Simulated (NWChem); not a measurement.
# GeSe (Germanium monoselenide) at M06-2X/def2-TZVPP

Wanted: a geometry optimisation of GeSe (Germanium monoselenide). 

Program for the calculation: NWChem 7.3.0.

3 further runs of the same task are left out: 1 that didn't finish, 2 set aside as unsound or not needed.

### 1 The molecule

GeSe has 2 atoms, charge 0, and is taken as a singlet. SMILES: `[Ge-]#[Se+]`. Geometry: the measured bond length. The run starts from this shape.

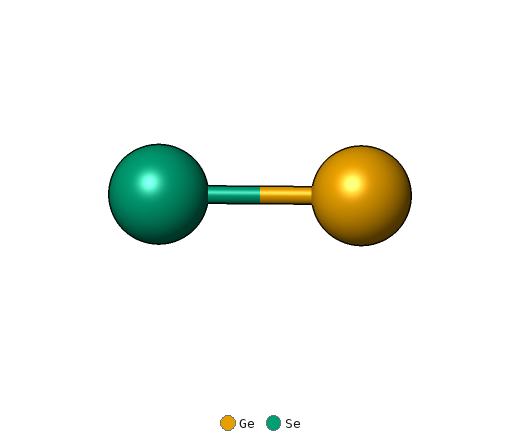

Viewed from a chosen angle; germanium amber, selenium teal.

### 2 A structure relaxation at M06-2X/def2-TZVPP

input.nw

```
start input
memory 2200 mb
charge 0

geometry
  Ge    0.000000    0.000000    0.000000
  Se    0.000000    0.000000    2.134629
end

basis "ao basis" spherical bse
  Ge library def2-TZVPP
  Se library def2-TZVPP
end

dft
  xc m06-2x
  grid fine
  convergence energy 1e-08
  iterations 100
  mulliken
  print low
end

driver
  tight
  maxiter 40
end

task dft optimize
```

On the command line:

```sh
nwchem input.nw > input.out
```

What values should one expect? Wanted: total energy at the end; bond length.

Answer, from the run:

Level: M06-2X/def2-TZVPP.

| quantity | value |
| --- | --- |
| total energy at the end | -4478.62158 Eh |
| bond length | 2.147 Å |

In words: At the final geometry: Bond lengths: Ge1–Se2 2.147 Å. The optimisation took 4 steps and changed the energy by -0.002 eV. The measured bond length is 2.135 Å (Huber and Herzberg, Constants of Diatomic Molecules); the computed value is 0.012 Å (0.6 %) too high.

**Sources of the measured values.**

Huber and Herzberg, Constants of Diatomic Molecules quotes, for the gas: bond length 2.13463 Å.

The NWChem run behind this (2 atoms in its input) took 4.1 min on one thread of Intel Xeon Platinum 8175M (Skylake/Cascade Lake). The host was shared with other jobs.
